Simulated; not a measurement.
# The complex Ba_Ca-F_O in CaO (Fm-3m) at charge +2, part 2 of 2

Aim: the structure, spin and electronic states of Ba_Ca-F_O in CaO (Fm-3m) with charge +2. The model is a cell of 54 host atoms with 1 Ca and 1 O taken out and 1 Ba and 1 F put in.

Plane-wave PAW DFT, r2SCAN; relaxation and single points of a defect supercell at fixed charge in a uniform background.

So far: Set-up; Geometry, r2SCAN.

**2. Geometry, r2SCAN (continued)**

Level of this step: plane-wave PAW DFT, r2SCAN; relaxation of all atoms of a defect supercell at fixed charge in a uniform background; PAW set soft_1.

Step by step:

| step | energy less that of the first step (eV) | largest force component (eV/Å) |
| --- | --- | --- |
| 1 | 0.0000 | 2.8423 |
| 2 | -1.5210 | 0.6929 |
| 3 | -1.6896 | 0.1191 |
| 4 | -1.6964 | 0.1075 |
| 5 | -1.7034 | 0.0502 |
| 6 | -1.6932 | 0.1573 |
| 7 | -1.7038 | 0.0436 |
| 8 | -1.7044 | 0.0082 |
| 9 | -1.7044 | 0.0082 |

Relaxation step 6 was tried and not accepted.

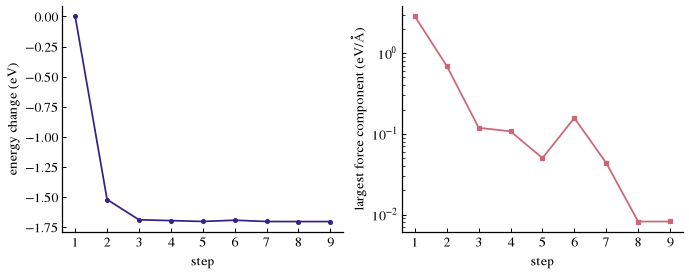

Energy and largest force along the relaxation.

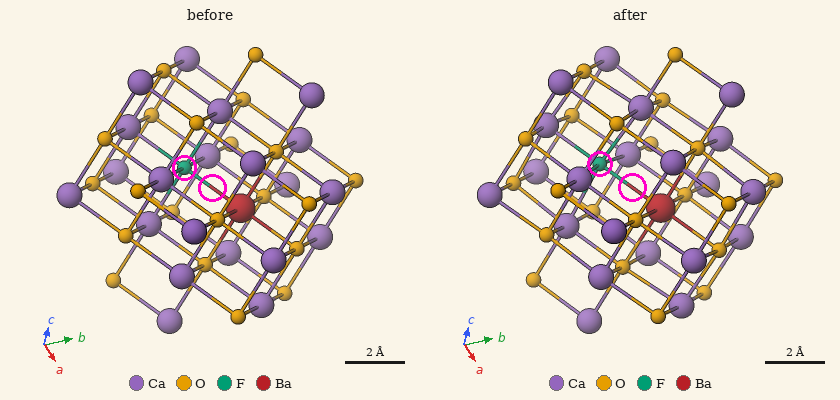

Before and after: the atoms that start within 5 Å of the centre. F28, which moves most, is ringed if it is among them. A ring with no atom in it marks the empty centre.

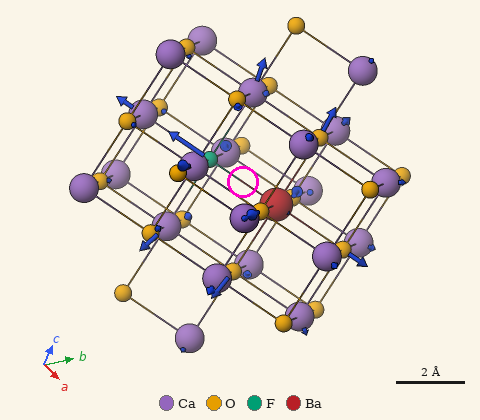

Displacements in the relaxation from the typed sites near the centre, exaggerated, the mean shift taken out; the longest in the cell stands for 0.20 Å. A ring marks the centre wherever it is empty.

The atoms that moved most (Å, from the sites as typed, ahead of the random displacement, the mean shift of all atoms taken out):

```
atom      dx      dy      dz  length
 F28   0.000   0.000  -0.202   0.202
 O32   0.018  -0.129  -0.011   0.130
 O44  -0.128   0.017  -0.011   0.129
 O34   0.127  -0.017  -0.013   0.129
 O46  -0.016   0.126  -0.013   0.128
Ca35   0.113  -0.004  -0.028   0.117
Ca33   0.004  -0.113  -0.028   0.117
Ca47  -0.004   0.113  -0.028   0.116
```

The largest force component ends at 0.0082 eV/Å, within the tolerance of 0.02 eV/Å. The energy fell by 1.70 eV, counted from the randomly displaced start.

The atoms nearest to the centre after the run:

```
atom  distance (Å)
Ba51         1.214
 F28         1.398
 O34         2.783
Ca35         2.787
 O32         2.789
Ca33         2.790
 O46         2.794
Ca47         2.798
 O44         2.799
Ca45         2.800
```

**3. Single point on the relaxed structure**

Defect states can disperse in a cell of this size, so the energy is taken again at a 2×2×2 shifted mesh, on the relaxed structure. This run also reports how far each state near the gap is spread, and the spin density at the nuclei.

The sampling is now a 2×2×2 shifted mesh.

Input file qp2_M1.point/input.yaml:

```yaml
crystal:
  checkpoint: "../qp2_M1.relax.run"
  host: checkpoint
total_charge: 2
basis:
  ecutwfc: 500
  xc_grid: 2
hamiltonian:
  xc: r2scan
  pseudopotentials: { kind: paw, paw: { folder: soft_1 } }
kpoints:
  mp_grid: { grid: [2, 2, 2], shift: [0.5, 0.5, 0.5] }
magnetization:
  spin_polarized: true
  initial_magnetization: 1
  spin_locking: { lock_magnetization: hard }
scf:
  occupations: { method: fermi_dirac, width: 0.01 }
  max_iter: 80
output:
  forces: true
  eigenvalues: true
  charged_corrections:
    epsilon: 3.85
    static_epsilon: 16.67
    defect_position: [0.583333, 0.583333, 0.416667]
  eigenstates: { localisation: true }
  populations: true
  efg: {}
checkpoint:
  read: "../qp2_M1.relax.run"
  write: "../qp2_M1.point.run"
  compress: false
  write_wavefunctions: false
  write_every: 100000
```

The run is started by

```bash
> dft run input.yaml --threads 4 --pin off --max-ram 15073MiB --backend cpu --events-out ev --progress --plain --runs-dir out
```

Numbers of over 12 decimals in the logs are rounded to 6 here.

Output:

```text
[...]
crystal.checkpoint: the structure is that of <dir>, a `relax` run, at its step 9: its result, under r2scan at a charge of 2 e; 54 atoms read, 0 with a starting moment; crystal.structure_sha256 for this input is
Ba: output.efg is read without spin–orbit coupling, which moves field gradients at and beside such atoms by some per cent and up to a factor of two; PAW files take it under magnetization.noncollinear and magnetization.spin_orbit
[...]
Crystal: 54 atoms, lattice volume = 744.345 Å³
Basis set: ecut = 500 eV, 18883 PW (Γ), exchange–correlation on 150×150×150 points (8 copies of the dense FFT grid, shifted against one another)
Bands: 270, of which v1, the nominal top of the filled ones, is band 216 counted from 1 (215 counted from 0)
Symmetry: 1 space group operations
[...]
k-points: 4 of 8 (time reversal used)
[...]
Stability of the state it starts from, as read at its close in the collinear treatment: not read, because the mixer in use, unlike msr1, does not test its closes by its own steps (another_mixer); its run was given moments
Starting moments: Σ|m| = 1 μB on 54 of 54 sites; this step starts from the density that it was given
[...]
SCF iter   1: F=—  HF=-69040.786757 eV  |F-HF|=—  |Δ(HF+E_count)|=         —  Δρ=2.16e-3 (↑3.49e-4 ↓2.16e-3)  dr2=4.12e-2  dr2_τ=5.88e-4  dr2_m=8.10e-3  M=1.000 μB ∫|m|=1.195 μB  β_m=1.20  ethr=9.33e-6  ⟨swp⟩=14.4  Hψ=19499  notcnv=0  defer=95
[...]
spin=Collinear: Kerker preconditioning applied to the charge; magnetization (m = ρ↑ − ρ↓) channel mixes plain (no charge-response kernel on spin).
SCF iter   2: F=—  HF=-69040.787331 eV  |F-HF|=—  |Δ(HF+E_count)|=   5.74e-4  Δρ=1.09e-3 (↑7.22e-4 ↓1.09e-3)  dr2=3.41e-2  dr2_τ=8.56e-5  dr2_m=3.55e-4  M=1.000 μB ∫|m|=1.190 μB  β_m=1.20  ethr=9.33e-6  ⟨swp⟩=2.0  Hψ=4050  notcnv=0  defer=385  κ⁻¹=1.0e0(r=1)
[...]
SCF iter  14: F=-69040.789488 eV  HF=-69040.789488 eV  |F-HF|=6.32e-9  |Δ(HF+E_count)|=   1.26e-8  Δρ=6.82e-7 (↑6.70e-7 ↓6.82e-7)  dr2=6.38e-9  dr2_τ=1.70e-10  dr2_m=8.20e-11  M=1.000 μB ∫|m|=1.183 μB  ethr=4.44e-12  ⟨swp⟩=2.2  Hψ=3887  notcnv=0
SCF 1 converged in 14 iterations: F = -69040.789488 eV  dr2 = 6.38e-9
[...]
this state was not tested for a lower state beside it, because the mixer in use, unlike msr1, does not test its closes by its own steps (another_mixer; see scf.mixing.algorithm and scf.lower_state_search)
SCF converged after 14 iterations
Magnetization: 1.0000 μB (216.0000 up, 215.0000 down)
Absolute magnetization: 1.1847 μB (∫|ρ↑−ρ↓|, with the PAW one-centre terms)
[...]
Per-site moments (μB) at R_I (Å): [(-0.000587904, 0.946282), (0.041792, 0.974536), (-0.000657571, 0.989067), [... 51 left out ...]
Free energy (F): -69040.789488 eV
[...]
Internal energy: -69040.782252 eV  (E = F + TS)
E sigma→0 (E₀):  -69040.785870 eV
Entropy (-TS):   -0.007236 eV (-0.134 meV/atom)
Fermi energy:    7.582864 (↑ 9.790592, ↓ 7.582864) eV
[...]
--- Forces (eV/Å), atoms counted from 1 ---
  atom   1  Ca    -0.00584694    -0.00007109     0.02228141
  atom   2  O      0.00307319     0.00478060    -0.01014023
  [... 25 atoms left out ...]
  atom  28  F      0.00039689     0.00175231     0.02633269
  [... 3 atoms left out ...]
  atom  32  O     -0.05177657     0.05557244    -0.00890763
  atom  33  Ca    -0.00708297     0.00479864    -0.02604558
  atom  34  O     -0.05052678     0.05060250    -0.01334107
  atom  35  Ca    -0.00769339     0.00747214    -0.02642526
  [... 8 atoms left out ...]
  atom  44  O      0.05361121    -0.05235191    -0.01114476
  atom  45  Ca     0.00435767    -0.00741698    -0.02570268
  atom  46  O      0.04956328    -0.04831358    -0.01618346
  atom  47  Ca     0.00758793    -0.00634459    -0.02694223
  [... 3 atoms left out ...]
  atom  51  Ba    -0.00231392    -0.00542953     0.03820153
  [... 3 atoms left out ...]
  max |Σ_I F_I| component: 4.44e-2 eV/Å
--- PAW observables at the nuclei: V_zz in 10²¹ V/m², potentials from the cell's mean, atoms counted from 1 ---
  [... 54 lines on atoms farther from the defect left out ...]
  atom  28  F  V_zz =    -2.143311   η = 0.0273   by run symmetry: allowed
            electrostatic potential = -739.244351 V   contact ρ = 3126.661058 e/Å³   contact ρ_s (e/Å³): all electrons -0.002285, valence -0.002262
  [... 6 lines on atoms farther from the defect left out ...]
  atom  32  O  V_zz =    +1.543466   η = 0.3121   by run symmetry: allowed
[...]
atom  33  Ca V_zz =    +3.048111   η = 0.1375   by run symmetry: allowed
[...]
atom  34  O  V_zz =    +1.498300   η = 0.2888   by run symmetry: allowed
[...]
atom  35  Ca V_zz =    +3.051634   η = 0.1334   by run symmetry: allowed
[...]
atom  44  O  V_zz =    +1.547326   η = 0.3114   by run symmetry: allowed
[...]
atom  45  Ca V_zz =    +3.045313   η = 0.1362   by run symmetry: allowed
[...]
atom  46  O  V_zz =    +1.483247   η = 0.2952   by run symmetry: allowed
[...]
atom  47  Ca V_zz =    +3.049229   η = 0.1304   by run symmetry: allowed
[...]
atom  51  Ba V_zz =    +3.502375   η = 0.4677   by run symmetry: allowed
[...]
--- Charged-cell corrections in eV (Makov–Payne, q = +2.000 e, ε = 3.850 of the electrons, 16.670 with the ions) ---
[...]
E_corr1          = +2.383980  (monopole, q²α_M/2εL)
  F Makov-Payne    = n/a  (the rows are of the electrons' constant alone; dft place-levels tells what screens the charge)
[...]
--- Band table (eV; the first three rows and the last of 8) ---
[...]
[... further k-points left out ...]
--- Löwdin populations: 54 sites ---
  site symbol       q [e]    m [muB]
     0     Ca      8.3259    -0.0007
     1      O      7.3385     0.0445
  [... 25 atoms left out ...]
    27      F      7.7669    -0.0000
  [... 3 atoms left out ...]
    31      O      7.2938     0.1435
    32     Ca      8.3223    -0.0011
    33      O      7.2942     0.1428
    34     Ca      8.3223    -0.0011
  [... 8 atoms left out ...]
    43      O      7.2937     0.1437
    44     Ca      8.3224    -0.0011
    45      O      7.2945     0.1422
    46     Ca      8.3224    -0.0011
  [... 3 atoms left out ...]
    50     Ba      8.1256     0.0241
  [... 3 atoms left out ...]
  spilling = 0.017772 (of n_electrons = 431.000000)
```

It took 4.2 min on 4 threads of Arm Neoverse V2, shared host; peak memory 5.4 GiB.

Reading the cycles: dr2 is the Hartree energy of the density residual (eV), the measure of convergence; HF is the Harris–Foulkes estimate of the energy, which meets the free energy F at convergence.

Under r2SCAN at a 2×2×2 shifted mesh the largest force component on this structure is 0.06 eV/Å.

From eigenstates.tsv, first k-point; energies on the run's zero. The participation number counts the atoms that a state is spread over, of 54; bands count from 0.

```csv
spin,band,energy (eV),occupation,participation,largest share on,share
down,208,7.316,1.00,24.6,O12,0.06
down,209,7.336,1.00,18.7,O52,0.11
down,210,7.345,1.00,20.8,O8,0.08
down,211,7.452,1.00,21.8,O54,0.08
down,212,7.550,0.97,9.9,O32,0.15
down,213,7.554,0.95,19.5,O8,0.08
down,214,7.604,0.10,27.0,O52,0.05
down,215,7.637,0.00,15.9,O32,0.11
down,216,12.238,0.00,38.7,Ba51,0.08
down,217,12.297,0.00,37.2,Ba51,0.09
down,218,12.325,0.00,39.7,Ba51,0.07
up,210,7.274,1.00,27.3,O2,0.06
up,211,7.284,1.00,19.8,O52,0.10
up,212,7.292,1.00,22.0,O8,0.08
up,213,7.427,1.00,21.4,O54,0.08
up,214,7.540,1.00,24.2,O52,0.06
up,215,7.540,1.00,19.6,O20,0.08
up,216,12.237,0.00,38.6,Ba51,0.08
up,217,12.295,0.00,36.9,Ba51,0.09
up,218,12.323,0.00,39.4,Ba51,0.08
up,219,12.781,0.00,42.3,Ba51,0.04
up,220,12.795,0.00,42.9,Ba51,0.04
```

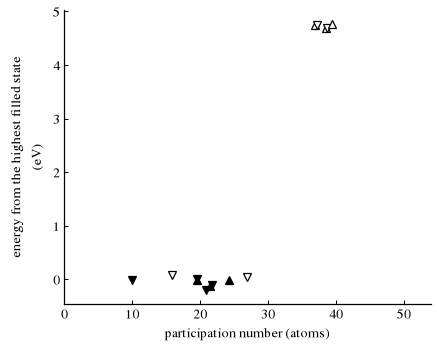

States next to the filling edge at the first k-point: energy against spread. Filled marks are occupied, open marks empty; triangles up and down are the spins.

Valence electrons by atom (Löwdin), nearest atoms first, with the excess over far atoms of the same element, which can also hold differences between inequivalent host sites (the log counts sites from 0):

| atom | distance from the centre (Å) | electrons | excess |
| --- | --- | --- | --- |
| Ba51 | 1.21 | 8.126 | - |
| F28 | 1.40 | 7.767 | - |
| O34 | 2.78 | 7.294 | -0.053 |
| Ca35 | 2.79 | 8.322 | -0.008 |
| O32 | 2.79 | 7.294 | -0.053 |
| Ca33 | 2.79 | 8.322 | -0.008 |
| O46 | 2.79 | 7.295 | -0.053 |
| Ca47 | 2.80 | 8.322 | -0.008 |

The largest moments in the atoms' spheres: O44 0.13, O32 0.13, O34 0.13, O46 0.13, O6 0.06, O2 0.04 μB.

Isotropic hyperfine couplings from the contact spin densities (Fermi contact term with core polarisation, no dipolar part), the largest:

| atom | isotope | distance from the centre (Å) | contact spin density (e/Å³) | A (MHz) |
| --- | --- | --- | --- | --- |
| Ba51 | 137Ba | 1.21 | -0.258 | -19.1 |
| O44 | 17O | 2.80 | 0.128 | -11.5 |
| O32 | 17O | 2.79 | 0.128 | -11.5 |
| O34 | 17O | 2.78 | 0.127 | -11.4 |
| O46 | 17O | 2.79 | 0.127 | -11.4 |
| O6 | 17O | 5.99 | 0.0547 | -4.9 |
| O2 | 17O | 5.49 | 0.0369 | -3.3 |
| O4 | 17O | 5.49 | 0.0357 | -3.2 |
| O48 | 17O | 5.49 | 0.0267 | -2.4 |
| O36 | 17O | 5.49 | 0.0266 | -2.4 |

From the caveats of place-levels on the r2SCAN run of this state at a 2×2×2 shifted mesh, each cut to its opening words:

- charge +2 (1 μB): it parts from the run at its places by a charge that spreads by about 2.7 Å along one vector (1.4 Å or more is wide), by its potential at epsilon 3.85, taken [...]
- charge +2 (1 μB): a band-filling correction moves a carrier to the host's band edge, which changes its energy by -0.348 eV
- charge +2 (1 μB): its alignment with the host at atomic sites is doubtful: the cell is too small to show whether the defect's potential has decayed: take a larger one
- charge +2 (1 μB): the far atoms show a dipole or second moment of the defect's charge, for which the correction takes or leaves out 1.545 eV: further moments aren't read, and [...]
- charge +2 (1 μB): flagged: stability check not made

**4. Results**

| Item | Value |
| --- | --- |
| charge | +2 |
| total moment | 1.00 μB, locked in the input |
| energy gained in the first finished relaxation of this state as set up | 1.70 eV, from the randomly displaced start |
| largest displacement from the ideal sites | 0.20 Å |
| atoms nearest to the centre | Ba 1.21, F 1.40, O 2.78, Ca 2.79, O 2.79, Ca 2.79, O 2.79, Ca 2.80, O 2.80, Ca 2.80 Å |
| states at the filling edge | filled in part |
| largest moment in an atom's sphere | 0.13 μB on O44; 3 others come within a tenth of that |

What this shows: At charge +2 the cell relaxes by 1.70 eV from its start (a figure that depends in part on that start) in its first finished relaxation; after the last one (r2SCAN) atoms stand up to 0.20 Å from the ideal sites. place-levels (r2SCAN) holds charge +2 at 1 μB, and puts (+2/+1) at 0.00 eV (with band filling) above the valence top, with a gap of 4.20 eV. The energy fell by 1.704 eV from the randomly displaced start; against the sites as typed, F28 ends farthest off, by 0.20 Å, once the mean shift is taken out. Against a neutral run at the same places, place-levels reads the difference in charge as wide (2.72 Å where it is widest against the cell, wide from 1.44 Å); the carrier so read can be that of either run. Under r2SCAN at a 2×2×2 shifted mesh, some levels at the filling edge are filled in part, under a smearing of 0.01 eV. Under r2SCAN at a 2×2×2 shifted mesh, the place-levels run that reads this state adds a band-filling term of -0.35 eV, which it does where it finds carriers beyond a band edge of the host. Under r2SCAN the spin or a carrier reads as spread out; as far as it is, those hyperfine couplings shrink as the cell grows and aren't those of a centre alone. Keep in mind: r2SCAN makes the gap too small and tends to spread out bound carriers; spin–orbit coupling, which can matter with heavy atoms, is left out.

[Logs are printed without paths, hosts, clocks, repeated set-up lines and the standing remarks that a program may print on its own settings, such as how far it seeks lower states.]

[Hosts, paths, dates, database ids (printed as entryN), source tags and the programs' standing remarks are cut or masked in the printed files.]

[A defect's name tells the site on which it was built; relaxed atoms can leave that site.]

[For some hosts the program warned that the k-mesh of the response run may be too coarse for force constants and the static dielectric constant; such warnings are not shown here.]
